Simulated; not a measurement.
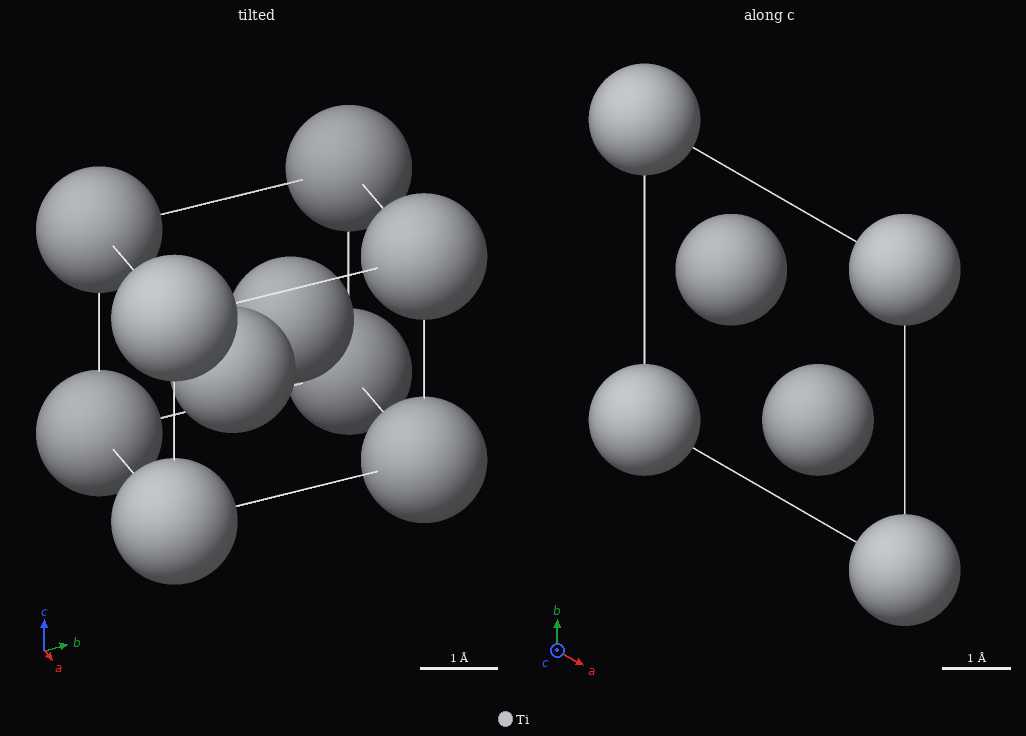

An orthographic spheres-only view of the structure, slightly off an axis and along the c axis. The frame is the conventional unit cell; atoms at its boundary are shown with their periodic copies.

What is this?

- The element is titanium.
- The lattice is primitive hexagonal and the space group P6/mmm (No. 191).
- In terms of structure types, this is ω phase (AlB₂-like).
- The cell holds three atoms.

The initial geometry was a structure listed in the Materials Project. This is the structure after a relaxation with DFT LDA, scalar-relativistic, plane waves, PAW.

The LDA cell relaxation behind this (3 atoms in its input) took 66 s of wall time on one thread of AMD EPYC 7R43 (Zen 3), with a peak memory of 0.47 GiB. The host was shared, so the time is rough. The program was a development build.
